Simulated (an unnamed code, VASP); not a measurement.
## FeBiO3: VASP beside the unnamed code

Aim: how closely do two programs agree when they are given the same cell, functional and k mesh? The cell is taken from a series of runs on this material, whose earlier steps may have relaxed or scaled it; both programs get it as it stands.

Main program and level: unnamed code; plane waves, with VASP 6.6.1 beside it; dielectric response at PBEsol, DFT+U and single point at PBEsol, DFT+U.

## (1) Set-up

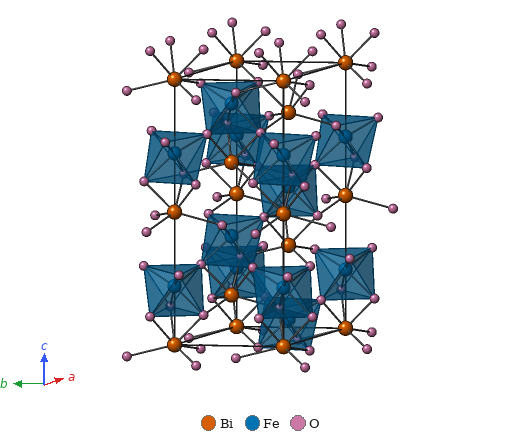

The cell as given, from a free direction (bismuth orange, iron blue, oxygen pink). This picture shows the conventional cell, with its axes. Some periodic images of atoms are drawn too.

## (2) the unnamed code: dielectric response, PBEsol, DFT+U

The unnamed code runs on its NC files.

The response to a field tests empty states and converges slowly with the mesh.

The input, input.yaml:

```yaml
crystal:
  lattice:
    - [2.7938, 1.6130011821, 4.6223333333]
    - [-2.7938, 1.6130011821, 4.6223333333]
    - [0.0, -3.2260023641, 4.6223333333]
  atoms:
    - { symbol: Bi, position: [0.5, 0.5, 0.5] }
    - { symbol: Bi, position: [0.0, 0.0, 0.0] }
    - { symbol: Fe, position: [0.2788, 0.2788, 0.2788], spin: 3.0 }
    - { symbol: Fe, position: [0.7788, 0.7788, 0.7788], spin: -3.0 }
    - { symbol: O, position: [0.5577, 0.1027, 0.9767] }
    - { symbol: O, position: [0.1027, 0.9767, 0.5577] }
    - { symbol: O, position: [0.9767, 0.5577, 0.1027] }
    - { symbol: O, position: [0.0577, 0.4767, 0.6027] }
    - { symbol: O, position: [0.6027, 0.0577, 0.4767] }
    - { symbol: O, position: [0.4767, 0.6027, 0.0577] }
magnetization:
  spin_polarized: true
kpoints:
  mp_grid: { grid: [5, 5, 5] }
scf:
  occupations: { method: fixed }
hamiltonian:
  xc: pbesol
  pseudopotentials: { kind: nc }
  hubbard: [{ species: Fe, l: d, u_eff: 5.3 }]
dielectric: {}
```

Command:

```bash
$ dft run input.yaml --threads 4 --pin off --max-ram 16384MiB --backend cpu --events-out ev --progress --plain --runs-dir out
```

Numbers of over 12 decimals in the logs are rounded to 6 here.

What it wrote:

```text
Engine: dft, x86_64-unknown-linux-gnu
Pseudopotentials: kind: nc
Pseudopotential: Bi, nc, valence charge 15, recommended cutoff 897.975746 eV (normal), Bi.nc.paw (PseudoDojo's, or run here from an input of PseudoDojo's: the run reads no file of this project's for it)
Pseudopotential: Fe, nc, valence charge 16, recommended cutoff 1224.512381 eV (normal), Fe.nc.paw (PseudoDojo's, or run here from an input of PseudoDojo's: the run reads no file of this project's for it)
Pseudopotential: O, nc, valence charge 6, recommended cutoff 1142.878222 eV (normal), O.nc.paw (PseudoDojo's, or run here from an input of PseudoDojo's: the run reads no file of this project's for it)
Functional definition: PBEsol
  exchange = pbesol_x
  correlation = pbesol_c
Crystal: 10 atoms, lattice volume = 124.981 Å³
Basis set: ecut = 1224.512381 eV, 12135 PW (Γ), exchange–correlation on 144×144×144 points (8 copies of the dense FFT grid, shifted against one another)
Bands: 63, of which v1, the nominal top of the filled ones, is band 49 counted from 1 (48 counted from 0)
Symmetry: 3 space group operations
Space group: R3 (ITA 146), of the structure as read, at distance tolerance 5.0e-5 Å
Magnetic group: BNS 161.71 (UNI 1301), of the structure as read, at distance tolerance 5.0e-5 Å
k-points: 23 of 125 (time reversal used)
Non-local potential: Bi, projectors of the file, l = 0: 2, l = 1: 2, l = 2: 2, l = 3: 2
Non-local potential: Fe, projectors of the file, l = 0: 2, l = 1: 2, l = 2: 2
Non-local potential: O, projectors of the file, l = 0: 2, l = 1: 2, l = 2: 1
Initial density: superposition of atomic densities (chi_scale 0.1, normalization cell, long waves kept (reshape's long-wave potential 0.01 eV rms))
Starting moments: Σ|m| = 6 μB on 2 of 10 sites
Starting magnetic order: altermagnet, g-wave, bulk spin-momentum locking; spin-degenerate planes through Γ normal to [0 1 -1], [1 -1 0], [1 0 -1] of the run's lattice
Initial wavefunctions: pseudopotential atomic-orbital guess
Functional: x = pbesol(κ = 0.804, μ = 0.123457), c = pbesol(β = 0.046)
SCF 1 converged in 16 iterations: F = -13946.813311 eV  dr2 = 4.43e-8
a single point of the input's cell can leave the moments in the input for a lower state (scf.lower_state_search): this run first made a single point of its cell. This run's own SCFs start from the density of the state that the single point found, with the moments in the input. The single point stayed on the moments in the input.
k-points: 63 of 125 (irreducible under 1 space group operation, time reversal used)
Initial density: read from a saved state, or passed on in memory by an earlier SCF of this step, an earlier step, the calling program or the single point that the run made first
Stability of the state it starts from, as read at its close in the collinear treatment: not read negative (Ritz values of 1 − χ₀K, real part plus size of imaginary part, from 0.68 to 0.92, by its mixing steps under the symmetry group of the SCF that read it); its run was given moments
Starting moments: Σ|m| = 6 μB on 2 of 10 sites; this step starts from the density that it was given
iter 1 solved again at ethr=2.30e-7 eV; its pass at ethr=3.10e-3 eV (dr2=2.25e-4 eV) is discarded
SCF iter   1: F=—  HF=-13946.812736 eV  |F-HF|=—  |Δ(HF+E_count)|=         —  Δρ=4.87e-6 (↑4.87e-6 ↓4.79e-6)  dr2=5.29e-8  dr2_m=1.37e-8  M=0.000 μB ∫|m|=8.891 μB  β_m=0.30  ethr=2.30e-7  ⟨swp⟩=4.1  Hψ=48301  notcnv=0  defer=1512
eigensolver tolerance schedule: the retry pair's looser diagonalisation over-reported the residual by 4258.90 of it (diagonalisation noise at 0.46 of the residual, at the tolerance the schedule requests for it); recorded, not acted on — ethr = c·dr2/N_el stays at c = 1.0e-1
preconditioner: auto → Resta (q_TF=auto, 2.620 Å⁻¹)  ε∞=4.7  [insulator: Δε(μ)=2.645 eV  Ē_g=15.704 eV  n_scr=32 (ndim 8)  ℏωp=30.1 eV  f_vac=0.000  ε∞_Penn≈4.7]
spin=Collinear: Resta preconditioning applied to the charge; magnetization (m = ρ↑ − ρ↓) channel mixes plain (no charge-response kernel on spin).
SCF iter   2: F=—  HF=-13946.813311 eV  |F-HF|=—  |Δ(HF+E_count)|=   5.75e-4  Δρ=2.83e-6 (↑2.83e-6 ↓2.82e-6)  dr2=1.27e-8  dr2_m=4.17e-9  M=0.000 μB ∫|m|=8.891 μB  β_m=0.41  ethr=5.40e-11  ⟨swp⟩=4.0  Hψ=23869  notcnv=0  defer=1469
SCF iter   3: F=—  HF=-13946.813311 eV  |F-HF|=—  |Δ(HF+E_count)|=   2.41e-9  Δρ=1.66e-6 (↑1.66e-6 ↓1.66e-6)  dr2=3.03e-9  dr2_m=1.90e-9  M=0.000 μB ∫|m|=8.891 μB  β_m=0.51  ethr=1.30e-11  ⟨swp⟩=2.0  Hψ=10707  notcnv=0  defer=1469
SCF iter   4: F=—  HF=-13946.813311 eV  |F-HF|=—  |Δ(HF+E_count)|=   2.79e-9  Δρ=7.62e-7 (↑7.62e-7 ↓7.54e-7)  dr2=6.17e-10  dr2_m=3.49e-10  M=0.000 μB ∫|m|=8.891 μB  β_m=0.76  ethr=3.09e-12  ⟨swp⟩=2.0  Hψ=12473  notcnv=0  defer=1469
SCF iter   5: F=-13946.813311 eV  HF=-13946.813311 eV  |F-HF|=5.46e-11  |Δ(HF+E_count)|=  5.88e-10  Δρ=1.79e-7 (↑1.75e-7 ↓1.79e-7)  dr2=7.65e-11  dr2_m=4.22e-12  M=0.000 μB ∫|m|=8.891 μB  ethr=1.00e-12  ⟨swp⟩=10.3  Hψ=40223  notcnv=0
SCF 2 converged in 5 iterations: F = -13946.813311 eV  dr2 = 7.65e-11
NSCF: frozen V_eff on 13 k-points
DFPT response loops at Γ: preconditioner auto → Resta (q_TF=auto, 2.620 Å⁻¹)  ε∞=4.8 (no band partly filled); β = 1.00, the filter's whole step (`scf.mixing.beta` (0.30) is not read by the response loops at its default; to damp them type it under 1.00, their step now; it binds the ground state too); Broyden in place of MSR1
WARN: field response: ε∞, Z* and everything formed from them stand on the 5×5×5 k-mesh, whose period is 17.36 times the interband length at k = (0.2000, -0.4000, -0.4000) (spin ↓), direct gap 2.900 eV, 14 or more, which is no proof that they serve; for the points inside a basis there was no room: the run's memory limit does not hold the making of the basis
SCF converged after 5 iterations
Magnetization: 0.0000 μB (49.0000 up, 49.0000 down)
Absolute magnetization: 8.8908 μB (∫|ρ↑−ρ↓|)
Spin contamination: 4.7983 ħ² per cell (⟨S²⟩ above its minimum at these occupations)
Per-site moments (μB) at R_I (Å): [(-0.000834653, 0.954610), (0.000834651, 0.954610), (3.848858, 0.800405), (-3.848858, 0.800405), (0.043604, 0.800405), (0.043604, 0.800405), (0.043604, 0.800405), (-0.043604, 0.800405), (-0.043604, 0.800405), (-0.043604, 0.800405)]
Free energy (F): -13946.813311 eV
Harris-Foulkes:  -13946.813311 eV  (|F-HF|=5.46e-11)
Internal energy: -13946.813311 eV  (E = F + TS)
E sigma→0 (E₀):  -13946.813311 eV
Fermi energy:    10.824603 eV
--- Per-component energies (eV) ---
  E_band       = -782.093158
  E_kinetic    = 7050.608440
  E_local      = -11058.567874  (includes V_loc(G=0)·N_el)
  E_nonlocal   = -1643.323213
  E_hartree    = 3648.228595
  E_xc         = -2787.336427
  E_vxc        = -2403.790155  (∫ρ·V_xc dr)
  E_hubbard    = 3.614923  (on-site DFT+U / exact-exchange correction)
  E_vhub       = -23.477027  (the Hubbard potential's part of the band-sum identity)
  E_ewald      = -9160.037755
  E_smearing   = -0.000000  (= −TS)
  E_closure    = -0.000000  (closes the sum)
  Σ components = -13946.813311   (vs F -13946.813311, Δ=0.00e0)
--- Band table (eV; the first three rows and the last of 126) ---
  k-point 0 ↑: bands = [... 45 lower, 9.9787, 10.1593, 10.1593, 10.4061, 13.6644, 13.6644, 13.6841, 14.6922, ... 10 higher]
  k-point 1 ↑: bands = [... 45 lower, 10.0503, 10.2537, 10.3409, 10.6036, 13.6444, 13.6998, 13.7564, 14.5239, ... 10 higher]
  k-point 2 ↑: bands = [... 45 lower, 10.0015, 10.2321, 10.4295, 10.6608, 13.5748, 13.7050, 13.8631, 14.2442, ... 10 higher]
  k-point 62 ↓: bands = [... 45 lower, 9.8128, 10.2462, 10.4051, 10.6546, 13.6553, 13.6861, 13.8634, 14.1707, ... 10 higher]
Occupation matrices written to <dir>
--- Dielectric response (ions clamped): 2 representative field directions + reference, on 63 of 125 k-points (Σ response iterations 22) ---
  k mesh reduced under 1 symmetry operation, with k and −k counted as one. Each operation leaves every solved perturbation unchanged. A smaller set is not considered because the run solves the response to a homogeneous field
  ε∞ (high-frequency dielectric tensor):
        7.682822    -0.000000     0.000000
        0.000000     7.682822    -0.000000
       -0.000000    -0.000000     6.913226
  Born effective charges Z* (e; rows j = field, columns β = displacement):
    site 0:
         4.87907   -0.24197    0.00000
         0.24197    4.87907   -0.00000
        -0.00000   -0.00000    4.35090
    site 1:
         4.87907    0.24197   -0.00000
        -0.24197    4.87907   -0.00000
         0.00000   -0.00000    4.35090
    site 2:
         4.05738   -0.10435    0.00000
         0.10435    4.05738   -0.00000
        -0.00000   -0.00000    3.53168
    site 3:
         4.05738    0.10435   -0.00000
        -0.10435    4.05738   -0.00000
         0.00000   -0.00000    3.53168
    site 4:
        -3.26613   -0.40605   -0.16767
        -0.19700   -2.69151    0.60079
        -0.08087    0.67507   -2.62753
    site 5:
        -2.57404   -0.20258    0.60413
         0.00647   -3.38360   -0.15518
         0.62506   -0.26750   -2.62753
    site 6:
        -3.09629    0.29505   -0.43646
         0.50410   -2.86135   -0.44560
        -0.54419   -0.40757   -2.62753
    site 7:
        -3.09629   -0.29505    0.43646
        -0.50410   -2.86135   -0.44560
         0.54419   -0.40757   -2.62753
    site 8:
        -3.26613    0.40605    0.16767
         0.19700   -2.69151    0.60079
         0.08087    0.67507   -2.62753
    site 9:
        -2.57404    0.20258   -0.60413
        -0.00647   -3.38360   -0.15518
        -0.62506   -0.26750   -2.62753
  Z* charge neutrality: 1.185e-4 e pre-enforcement
  k-mesh period / interband length: 28.2 Å / 1.62 Å = 17.36 at k = (0.2000, -0.4000, -0.4000) (spin ↓), direct gap 2.900 eV — 14 or more, which is no proof of convergence
```

Elapsed: 15 min, on 4 threads of Intel Xeon Platinum 8488C (Sapphire Rapids), shared host; peak memory 11 GiB.

(Part 1 of 3 ends here.)

[Lines on the potential files, build, host, timing and source positions are cut from VASP's logs without a mark.]

[Logs are printed without paths, hosts, clocks, repeated set-up lines and the standing remarks that a program may print on its own settings, such as how far it seeks lower states.]

[Hosts, paths, dates, database ids (printed as entryN), source tags and the programs' standing remarks are cut or masked in the printed files.]
